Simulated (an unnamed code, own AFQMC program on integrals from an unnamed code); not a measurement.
# SiGeH (doublet): AFQMC on the coupled-cluster ladder at distance Si1–Ge2 = 3.459 Å, cc-pVDZ

Aim: compute SiGeH (doublet) with auxiliary-field quantum Monte Carlo on the same integrals as coupled cluster, and set the energies side by side.

Method: cc-pVDZ, frozen cores; program: unnamed code, Gaussian basis, and an in-house AFQMC program on its integrals; all values are calculated.

The runs, in order: PBE (unrestricted); r2SCAN (unrestricted); PBE0 (unrestricted); B3LYP (unrestricted); wB97M-V (unrestricted); B2PLYP (unrestricted); CCSD(T) on UHF; CCSDT(Q) on UHF; Phaseless AFQMC, CISD trial on UHF; Phaseless AFQMC, single-determinant trial on UHF; Phaseless AFQMC, CID trial on UHF; Free-projection AFQMC, single-determinant trial on UHF; CCSD(T) on ROHF; CCSDT(Q) on ROHF; Phaseless AFQMC, single-determinant trial on ROHF; Phaseless AFQMC, CID trial on ROHF; Free-projection AFQMC, single-determinant trial on ROHF.

9 further runs of the same task are left out: 1 for a known fault of the program, 8 that didn't finish.

## (1) The system

The geometry derives from a PBE0/def2-TZVP stationary point (not a proven minimum). One bond is set to the value named and the two fragments are kept rigid. No spin-orbit coupling is included. The filled d shell of Ge may be among the frozen orbitals whatever the setting's name suggests; the logs give the count.

3 atoms, charge 0, spin multiplicity 2.

Atoms are counted from 1 here; the program's logs count them from 0.

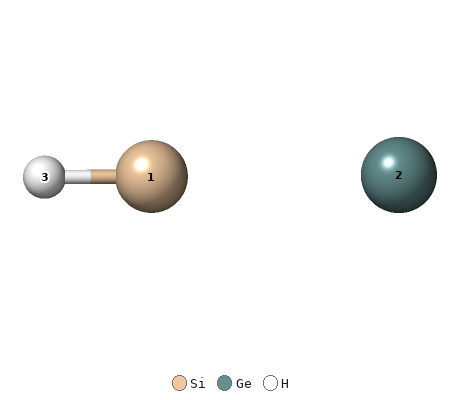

The geometry (silicon light orange, germanium teal, hydrogen white); atoms are numbered from 1 in the order of the file.

As a file:

```
Si    0.0000    0.0000    0.6545
Ge    0.0000    0.0000   -2.8045
H     0.0000    0.0000    2.1499
```

## (2) PBE (unrestricted)

The input, in.yaml:

```yaml
crystal:
  periodic: [false, false, false]
  atoms:
    - {symbol: Si, position_ang: [0.000000, 0.000000, 0.654530]}
    - {symbol: Ge, position_ang: [0.000000, 0.000000, -2.804470]}
    - {symbol: H, position_ang: [0.000000, 0.000000, 2.149940]}
basis:
  gaussian: {orbitals: cc-pVDZ}
magnetization: {spin_polarized: true, initial_magnetization: 1}
hamiltonian: {xc: {name: PBE}}
output: {orbitals: {seedname: orbitals}}
```

Launch:

```
dft run in.yaml --threads 1 --pin off --events-out ev --progress --plain --max-ram 1382MiB
```

What it wrote:

```text
Functional definition: PBE
  name "PBE"
  cite "Perdew, Burke & Ernzerhof, Phys. Rev. Lett. 77, 3865 (1996) doi:10.1103/PhysRevLett.77.3865"
  parent pbe
  parameter kappa = 0.804
  parameter beta = 0.06672455060314922
  exchange = pbe_x(kappa = kappa, mu = beta*pi^2/3)
  correlation = pbe_c(beta = beta)
560 factors; integrals over basis functions are off by at most 8.1e-4 eV
mean field evaluation 1: about -64383.0753 eV, gradient 2.6e1 eV
mean field evaluation 2: about -64269.3476 eV, gradient 7.0e1 eV
mean field evaluation 4: about -64385.2254 eV, gradient 2.2e1 eV
mean field evaluation 8: about -64390.6490 eV, gradient 1.4e1 eV
mean field evaluation 16: about -64393.6879 eV, gradient 2.9e-4 eV
mean field evaluation 32: about -64393.6879 eV, gradient 4.7e-5 eV
mean field evaluation 64: about -64393.5697 eV, gradient 3.2e-5 eV
mean field evaluation 96: about -64393.2625 eV, gradient 3.7e-1 eV
mean field evaluation 128: about -64388.7625 eV, gradient 1.4e1 eV
mean field evaluation 160: about -64393.3255 eV, gradient 1.9e-1 eV
mean field -64393.68791027 eV, -2366.4243830931 hartree, gradient 7.8e-6 eV, S^2 1.635135; 16 other end points of the search recorded, 0 dependent functions left out
reference -64393.68794404 eV, -2366.4243843343 hartree; 24, 23 occupied and 26, 27 virtual orbitals, 560 factors
Total energy: -64393.68794404 eV, -2366.4243843343 hartree
```

It took 10 s on 1 thread of Arm Neoverse V2, shared host.

From the report: ⟨S²⟩ of the determinant 1.635 (pure doublet: 0.75). The determinant is far from a pure spin state, so its energy mixes those of several spin states (harmless only where they are near-degenerate, as at dissociation).

## (3) r2SCAN (unrestricted)

in.yaml, as its differences from that of step 2:

```diff
@@ -9,3 +9,2 @@
 magnetization: {spin_polarized: true, initial_magnetization: 1}
-hamiltonian: {xc: {name: PBE}}
-output: {orbitals: {seedname: orbitals}}
+hamiltonian: {xc: {name: r2SCAN}}
```

The command is unchanged.

What it wrote, shortened:

```text
Functional definition: r2SCAN
  name "r2SCAN"
  cite "Furness, Kaplan, Ning, Perdew & Sun, J. Phys. Chem. Lett. 11, 8208 (2020) doi:10.1021/acs.jpclett.0c02405"
  cite "Furness, Kaplan, Ning, Perdew & Sun, J. Phys. Chem. Lett. 11, 9248 (2020) doi:10.1021/acs.jpclett.0c03077"
  parent r2scan
[...]
560 factors; integrals over basis functions are off by at most 8.1e-4 eV
[...]
mean field -64405.04747360 eV, -2366.8418393457 hartree, gradient 1.7e-5 eV, S^2 1.702444; 16 other end points of the search recorded, 0 dependent functions left out
reference -64405.04748463 eV, -2366.8418397510 hartree; 24, 23 occupied and 26, 27 virtual orbitals, 560 factors
Total energy: -64405.04748463 eV, -2366.8418397510 hartree
```

Wall time 24 s (1 thread of Arm Neoverse V2, shared host).

From the report: ⟨S²⟩ of the determinant 1.702 (pure doublet: 0.75). The determinant is far from a pure spin state, so its energy mixes those of several spin states (harmless only where they are near-degenerate, as at dissociation).

## (4) PBE0 (unrestricted)

in.yaml, as its differences from that of step 3:

```diff
@@ -9,2 +9,3 @@
 magnetization: {spin_polarized: true, initial_magnetization: 1}
-hamiltonian: {xc: {name: r2SCAN}}
+hamiltonian: {xc: {name: PBE0}}
+output: {orbitals: {seedname: orbitals}}
```

The command is unchanged.

What it wrote, shortened:

```text
Functional definition: PBE0
  name "PBE0"
  cite "Adamo & Barone, J. Chem. Phys. 110, 6158 (1999) doi:10.1063/1.478522"
  cite "Perdew, Burke & Ernzerhof, Phys. Rev. Lett. 77, 3865 (1996) doi:10.1103/PhysRevLett.77.3865"
  parent pbe
[...]
560 factors; integrals over basis functions are off by at most 8.1e-4 eV
[...]
mean field -64395.76818154 eV, -2366.5008316522 hartree, gradient 2.0e-5 eV, S^2 1.699056; 10 other end points of the search recorded, 0 dependent functions left out
reference -64395.76820685 eV, -2366.5008325822 hartree; 24, 23 occupied and 26, 27 virtual orbitals, 560 factors
Total energy: -64395.76820685 eV, -2366.5008325822 hartree
```

It took 10 s on 1 thread of Arm Neoverse V2, shared host.

From the report: ⟨S²⟩ of the determinant 1.699 (pure doublet: 0.75). The determinant is far from a pure spin state, so its energy mixes those of several spin states (harmless only where they are near-degenerate, as at dissociation).

## (5) B3LYP (unrestricted)

in.yaml, as its differences from that of step 4:

```diff
@@ -9,3 +9,2 @@
 magnetization: {spin_polarized: true, initial_magnetization: 1}
-hamiltonian: {xc: {name: PBE0}}
-output: {orbitals: {seedname: orbitals}}
+hamiltonian: {xc: {name: B3LYP}}
```

The command is unchanged.

What it wrote, shortened:

```text
Functional definition: B3LYP
  name "B3LYP"
  cite "Stephens, Devlin, Chabalowski & Frisch, J. Phys. Chem. 98, 11623 (1994) doi:10.1021/j100096a001"
  cite "Becke, Phys. Rev. A 38, 3098 (1988) doi:10.1103/PhysRevA.38.3098"
  cite "Lee, Yang & Parr, Phys. Rev. B 37, 785 (1988) doi:10.1103/PhysRevB.37.785"
  cite "Vosko, Wilk & Nusair, Can. J. Phys. 58, 1200 (1980) doi:10.1139/p80-159"
[...]
560 factors; integrals over basis functions are off by at most 8.1e-4 eV
[...]
mean field -64408.18445585 eV, -2366.9571213172 hartree, gradient 8.2e-6 eV, S^2 1.667426; 13 other end points of the search recorded, 0 dependent functions left out
reference -64408.18467091 eV, -2366.9571292203 hartree; 24, 23 occupied and 26, 27 virtual orbitals, 560 factors
Total energy: -64408.18467091 eV, -2366.9571292203 hartree
```

Wall time 11 s (1 thread of Arm Neoverse V2, shared host).

From the report: ⟨S²⟩ of the determinant 1.667 (pure doublet: 0.75). The determinant is far from a pure spin state, so its energy mixes those of several spin states (harmless only where they are near-degenerate, as at dissociation).

## (6) wB97M-V (unrestricted)

in.yaml, as its differences from that of step 5:

```diff
@@ -9,2 +9,3 @@
 magnetization: {spin_polarized: true, initial_magnetization: 1}
-hamiltonian: {xc: {name: B3LYP}}
+hamiltonian: {xc: {name: wB97M-V}}
+output: {orbitals: {seedname: orbitals}}
```

Launched as before.

What it wrote, shortened:

```text
Functional definition: wB97M-V
  name "wB97M-V"
  cite "Mardirossian & Head-Gordon, J. Chem. Phys. 144, 214110 (2016) doi:10.1063/1.4952647"
  cite "Becke, J. Chem. Phys. 107, 8554 (1997) doi:10.1063/1.475007"
  cite "Vydrov & Van Voorhis, J. Chem. Phys. 133, 244103 (2010) doi:10.1063/1.3521275"
  # Of w^i u^j: cxij and so on, Table III.
[...]
  gx(w, u) = 1 - cx + cx01*u + cx10*w
  gss(w, u) = css00 + css04*u^4 + css10*w + css20*w^2 + css43*w^4*u^3
  gos(w, u) = cos00 + cos10*w + (cos20 + cos21*u)*w^2 + (cos60 + cos61*u)*w^6
[...]
      + integral(e_c_pw_mod_opposite_spin*gos(b97_w_opposite, b97_u_opposite)) + vv10(b, c)
560 factors; integrals over basis functions are off by at most 8.1e-4 eV
164 factors; integrals over basis functions are off by at most 9.8e-6 eV
[...]
mean field -64402.55701713 eV, -2366.7503167587 hartree, gradient 1.5e-5 eV, S^2 1.701261; 9 other end points of the search recorded, 0 dependent functions left out
reference -64402.55705065 eV, -2366.7503179902 hartree; 24, 23 occupied and 26, 27 virtual orbitals, 560 factors
Total energy: -64402.55705065 eV, -2366.7503179902 hartree
```

It took 34 s on 1 thread of Arm Neoverse V2, shared host.

From the report: ⟨S²⟩ of the determinant 1.701 (pure doublet: 0.75). The determinant is far from a pure spin state, so its energy mixes those of several spin states (harmless only where they are near-degenerate, as at dissociation).

## (7) B2PLYP (unrestricted)

in.yaml, as its differences from that of step 6:

```diff
@@ -9,3 +9,3 @@
 magnetization: {spin_polarized: true, initial_magnetization: 1}
-hamiltonian: {xc: {name: wB97M-V}}
-output: {orbitals: {seedname: orbitals}}
+hamiltonian: {xc: {name: B2PLYP}}
+correlation: {electrons: outside_noble_gas}
```

The command is unchanged.

What it wrote, shortened:

```text
Functional definition: B2PLYP
  name "B2PLYP"
  cite "Grimme, J. Chem. Phys. 124, 034108 (2006) doi:10.1063/1.2148954"
  cite "Becke, Phys. Rev. A 38, 3098 (1988) doi:10.1103/PhysRevA.38.3098"
  cite "Lee, Yang & Parr, Phys. Rev. B 37, 785 (1988) doi:10.1103/PhysRevB.37.785"
[...]
560 factors; integrals over basis functions are off by at most 8.1e-4 eV
[...]
mean field -64390.48115067 eV, -2366.3065368515 hartree, gradient 4.8e-6 eV, S^2 1.722775; 15 other end points of the search recorded, 0 dependent functions left out
19 core orbitals not correlated: weight in the atoms' cores, before any rotation towards them, 1.000 or more for the frozen orbitals, at most 0.000 for the correlated occupied ones
reference -64390.48128574 eV, -2366.3065418153 hartree; 5, 4 occupied and 26, 27 virtual orbitals, 560 factors
second order -3.85533501 eV of doubles, -0.00000000 eV of singles
Total energy: -64391.52222620 eV, -2366.3447956713 hartree
```

It took 12 s on 1 thread of Arm Neoverse V2, shared host.

From the report: ⟨S²⟩ of the determinant 1.723 (pure doublet: 0.75). The determinant is far from a pure spin state, so its energy mixes those of several spin states (harmless only where they are near-degenerate, as at dissociation).

## (8) CCSD(T) on UHF

in.yaml, as its differences from that of step 7:

```diff
@@ -9,3 +9,2 @@
 magnetization: {spin_polarized: true, initial_magnetization: 1}
-hamiltonian: {xc: {name: B2PLYP}}
-correlation: {electrons: outside_noble_gas}
+correlation: {method: ccsd_t, electrons: outside_noble_gas, hamiltonian_folder: ham}
```

Launched as before.

What it wrote, shortened:

```text
Functional definition: HF
  name "HF"
  cite "Fock, Z. Phys. 61, 126 (1930) doi:10.1007/BF01340294"
  parent pbe
[...]
560 factors; integrals over basis functions are off by at most 8.1e-4 eV
[...]
mean field -64347.46537365 eV, -2364.7257362029 hartree, gradient 2.0e-6 eV, S^2 1.762982; 42 other end points of the search recorded, 0 dependent functions left out
determinant -64347.46537365 eV, -2364.7257362029 hartree, with singles and doubles -64351.48270341 eV, -2364.8733703488 hartree
determinant -64347.08155471 eV, -2364.7116311171 hartree, with singles and doubles -64351.13053443 eV, -2364.8604283775 hartree
determinant -64347.02427831 eV, -2364.7095262484 hartree, with singles and doubles -64351.04221358 eV, -2364.8571826461 hartree
determinant -64347.00612779 eV, -2364.7088592291 hartree, with singles and doubles -64351.09757037 eV, -2364.8592169706 hartree
[...]
determinant -64347.02427831 eV, -2364.7095262484 hartree, with singles and doubles -64351.07863378 eV, -2364.8585210636 hartree
determinant -64347.00612779 eV, -2364.7088592291 hartree, with singles and doubles -64351.09787612 eV, -2364.8592282065 hartree
determinant -64346.95432129 eV, -2364.7069553754 hartree, with singles and doubles -64351.05297424 eV, -2364.8575780930 hartree
determinant -64344.65026248 eV, -2364.6222827757 hartree, with singles and doubles -64350.54014881 eV, -2364.8387321061 hartree
19 core orbitals not correlated: weight in the atoms' cores, before any rotation towards them, 1.000 or more for the frozen orbitals, at most 0.000 for the correlated occupied ones
reference -64347.46537365 eV, -2364.7257362029 hartree; 5, 4 occupied and 26, 27 virtual orbitals, 560 factors
second order -2.95034239 eV of doubles, -0.00000000 eV of singles
cycle   1  -4.01770965 eV  change   -1.7e-6 eV  update   4.2e-6
perturbative correction -0.08671980 eV, -0.0031868937 hartree
Total energy: -64351.56980310 eV, -2364.8765712031 hartree
```

It took 24 s on 1 thread of Arm Neoverse V2, shared host.

From the report: ⟨S²⟩ of the determinant 1.763 (pure doublet: 0.75); correlation -4.1044 eV; T1 0.020; largest double amplitude 0.07. The determinant is far from a pure spin state, so its energy mixes those of several spin states (harmless only where they are near-degenerate, as at dissociation).

This run also writes the integrals to the folder ham.

## (9) CCSDT(Q) on UHF

in.yaml, as its differences from that of step 8:

```diff
@@ -9,2 +9,2 @@
 magnetization: {spin_polarized: true, initial_magnetization: 1}
-correlation: {method: ccsd_t, electrons: outside_noble_gas, hamiltonian_folder: ham}
+correlation: {method: ccsdt_q, electrons: outside_noble_gas}
```

The command is unchanged.

What it wrote, shortened:

```text
Functional definition: HF
  name "HF"
  cite "Fock, Z. Phys. 61, 126 (1930) doi:10.1007/BF01340294"
  parent pbe
[...]
934 factors; integrals over basis functions are off by at most 1.8e-7 eV
[...]
mean field -64347.46539287 eV, -2364.7257369093 hartree, gradient 3.0e-6 eV, S^2 1.762982; 37 other end points of the search recorded, 0 dependent functions left out
determinant -64347.46539287 eV, -2364.7257369093 hartree, with singles and doubles -64351.48273185 eV, -2364.8733713939 hartree
determinant -64347.08159316 eV, -2364.7116325303 hartree, with singles and doubles -64351.13058042 eV, -2364.8604300675 hartree
determinant -64347.02431755 eV, -2364.7095276903 hartree, with singles and doubles -64351.04226152 eV, -2364.8571844077 hartree
determinant -64347.00614328 eV, -2364.7088597982 hartree, with singles and doubles -64351.09759785 eV, -2364.8592179802 hartree
[...]
determinant -64347.00614328 eV, -2364.7088597982 hartree, with singles and doubles -64351.09790434 eV, -2364.8592292436 hartree
determinant -64346.95433626 eV, -2364.7069559255 hartree, with singles and doubles -64351.05299944 eV, -2364.8575790190 hartree
determinant -64344.65032520 eV, -2364.6222850807 hartree, with singles and doubles -64350.54019515 eV, -2364.8387338090 hartree
19 core orbitals not correlated: weight in the atoms' cores, before any rotation towards them, 1.000 or more for the frozen orbitals, at most 0.000 for the correlated occupied ones
reference -64347.46539287 eV, -2364.7257369093 hartree; 5, 4 occupied and 26, 27 virtual orbitals, 934 factors
second order -2.95035972 eV of doubles, -0.00000000 eV of singles
cycle   1  -3.67140122 eV  change   -7.2e-1 eV  update   8.3e-2
[...]
cycle  77  -4.15006826 eV  change   -2.4e-7 eV  update   1.9e-7
perturbative correction -0.01001581 eV, -0.0003680743 hartree
Total energy: -64351.62547694 eV, -2364.8786171791 hartree
```

Wall time 40 s (1 thread of Arm Neoverse V2, shared host).

From the report: ⟨S²⟩ of the determinant 1.763 (pure doublet: 0.75); correlation -4.1601 eV; T1 0.031; largest double amplitude 0.20. The determinant is far from a pure spin state, so its energy mixes those of several spin states (harmless only where they are near-degenerate, as at dissociation).

## (10) Phaseless AFQMC, CISD trial on UHF

It reads the integrals that the CCSD(T) run on this determinant wrote.

Launch:

```
afqmc ham --method phaseless --trial cisd --walkers 60 --populations 1 --least-time 40 --time-step 0.005 --steps-per-block 50 --equilibration-blocks 40 --max-blocks 300 --target-error 0.00072 --factor-cut 1e-05 --start spin_pure --seed 3719 --release-times 0.24,0.51,0.99,1.62,2.4 --release-step 0.03 --release-every 4 --taylor-order 6
```

What it wrote:

```text
orbitals 31  electrons 5 4  factors 209 of 560
reference energy -2364.72573620 Eh
CCSD correlation -0.14764781 Eh in 19 cycles, weight of the determinant in the CISD state 0.8738
energy of the start -2364.865768 Eh
 block  time / (1/Eh)  mean weight  energy / Eh
     1     0.250  0.9995  -2364.866734
     2     0.500  0.9995  -2364.868165
     3     0.750  0.9987  -2364.870622
     4     1.000  0.9998  -2364.869715
     5     1.250  1.0014  -2364.870849
     6     1.500  0.9985  -2364.874567
     7     1.750  0.9993  -2364.876435
     8     2.000  0.9996  -2364.874959
     9     2.250  1.0007  -2364.876397
    10     2.500  0.9990  -2364.879274
    11     2.750  1.0003  -2364.879517
    16     4.000  0.9997  -2364.878741
    21     5.250  0.9982  -2364.882478
    26     6.500  1.0009  -2364.879925
    31     7.750  1.0006  -2364.877743
    36     9.000  0.9995  -2364.877275
    41    10.250  1.0001  -2364.877107
    46    11.500  1.0003  -2364.876222
    51    12.750  0.9996  -2364.880821
    56    14.000  0.9997  -2364.877221
    61    15.250  0.9986  -2364.877036
    66    16.500  1.0007  -2364.879713
    71    17.750  1.0003  -2364.885810
    76    19.000  1.0015  -2364.883374
    81    20.250  0.9992  -2364.883898
    86    21.500  1.0013  -2364.886262
    91    22.750  1.0004  -2364.881004
    96    24.000  1.0004  -2364.882809
   101    25.250  0.9997  -2364.876156
   106    26.500  1.0016  -2364.877260
   111    27.750  0.9994  -2364.878646
   116    29.000  0.9998  -2364.877416
   121    30.250  0.9979  -2364.871333
   126    31.500  1.0025  -2364.876659
   131    32.750  1.0003  -2364.879298
   136    34.000  0.9986  -2364.871871
   141    35.250  1.0008  -2364.875999
   146    36.500  1.0016  -2364.875514
   151    37.750  1.0005  -2364.876840
   156    39.000  0.9998  -2364.877576
   161    40.250  1.0003  -2364.879015
   166    41.500  0.9984  -2364.880073
   171    42.750  0.9993  -2364.879232
   176    44.000  0.9992  -2364.884653
   181    45.250  1.0017  -2364.877231
   186    46.500  1.0007  -2364.880310
   191    47.750  0.9987  -2364.877779
   196    49.000  0.9982  -2364.884186
blocks merged  error / Eh  count
     1  0.000229  160
     2  0.000291  80
     4  0.000365  40
     8  0.000439  20
    16  0.000515  10
released: time / (1/Eh)  energy / Eh  error  mean overlap
  0.24  -2364.878989  0.000464  0.9949
  0.51  -2364.878990  0.000532  0.9930
  0.99  -2364.879110  0.000453  0.9800
  1.62  -2364.878841  0.000582  1.0003
  2.40  -2364.879600  0.000597  0.9699
energy -2364.878673 +/- 0.000439 Eh
```

Energy -64351.6270 ± 0.0119 eV. Caveats: constraint bias not in the error.

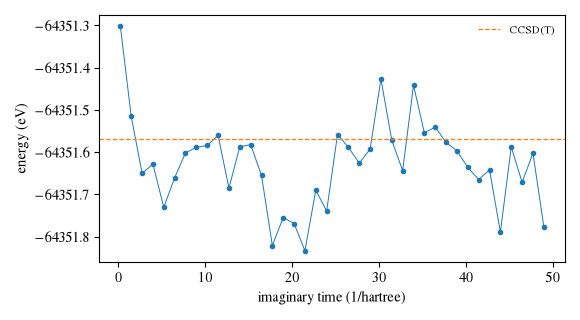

Block energies along the walk.

## (11) Phaseless AFQMC, single-determinant trial on UHF

It reads the integrals that the CCSD(T) run on this determinant wrote.

Launch:

```
afqmc ham --method phaseless --trial hf --walkers 120 --populations 1 --least-time 40 --time-step 0.005 --steps-per-block 20 --equilibration-blocks 160 --max-blocks 600 --target-error 0.00216 --factor-cut 1e-05 --start spin_pure --seed 8514 --taylor-order 6
```

What it wrote:

```text
orbitals 31  electrons 5 4  factors 209 of 560
reference energy -2364.72573620 Eh
CCSD correlation -0.14764781 Eh in 19 cycles, weight of the determinant in the CISD state 0.8738
energy of the start -2364.727764 Eh
 block  time / (1/Eh)  mean weight  energy / Eh
     1     0.100  1.0002  -2364.746378
     2     0.200  1.0006  -2364.762910
     3     0.300  0.9996  -2364.772233
     4     0.400  0.9991  -2364.787421
     5     0.500  1.0009  -2364.797164
     6     0.600  1.0007  -2364.807412
     7     0.700  1.0000  -2364.819330
     8     0.800  0.9991  -2364.828791
     9     0.900  1.0000  -2364.833964
    10     1.000  1.0012  -2364.839324
    15     1.500  1.0007  -2364.857449
    29     2.900  0.9999  -2364.872142
    43     4.300  1.0001  -2364.877096
    57     5.700  0.9997  -2364.874441
    71     7.100  1.0010  -2364.878315
    85     8.500  1.0011  -2364.865316
    99     9.900  0.9993  -2364.881832
   113    11.300  0.9989  -2364.885510
   127    12.700  1.0007  -2364.882976
   141    14.100  0.9992  -2364.888338
   155    15.500  0.9993  -2364.883814
   169    16.900  1.0001  -2364.887528
   183    18.300  1.0006  -2364.870567
   197    19.700  1.0010  -2364.869792
   211    21.100  1.0012  -2364.880957
   225    22.500  1.0013  -2364.878826
   239    23.900  0.9990  -2364.866733
   253    25.300  0.9999  -2364.875998
   267    26.700  0.9991  -2364.866784
   281    28.100  1.0004  -2364.882264
   295    29.500  1.0003  -2364.869049
   309    30.900  1.0011  -2364.874953
   323    32.300  0.9994  -2364.847003
   337    33.700  1.0005  -2364.883388
   351    35.100  1.0001  -2364.895991
   365    36.500  1.0007  -2364.855573
   379    37.900  0.9995  -2364.872928
   393    39.300  1.0013  -2364.877410
   407    40.700  1.0005  -2364.863157
   421    42.100  0.9996  -2364.868572
   435    43.500  1.0011  -2364.902603
   449    44.900  1.0009  -2364.878382
   463    46.300  1.0004  -2364.868540
   477    47.700  0.9954  -2364.871064
   491    49.100  0.9997  -2364.893663
   505    50.500  0.9997  -2364.868345
   519    51.900  1.0005  -2364.871437
   533    53.300  1.0000  -2364.879162
   547    54.700  1.0003  -2364.891095
blocks merged  error / Eh  count
     1  0.000525  400
     2  0.000702  200
     4  0.000929  100
     8  0.001197  50
    16  0.001355  25
    32  0.001496  12
energy -2364.875570 +/- 0.001355 Eh
```

Hardware: 1 thread of Arm Neoverse V2, shared host.

Energy -64351.5426 ± 0.0369 eV. Caveats: constraint bias not in the error.

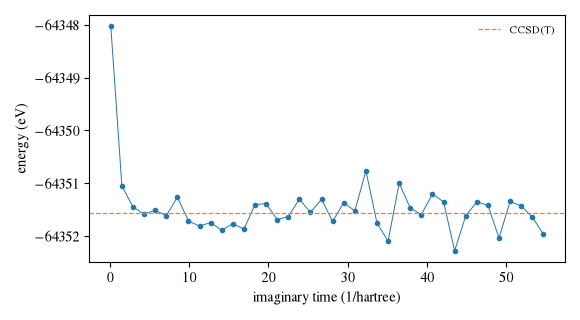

Block energies along the walk.

(Part 1 of 2 ends here.)
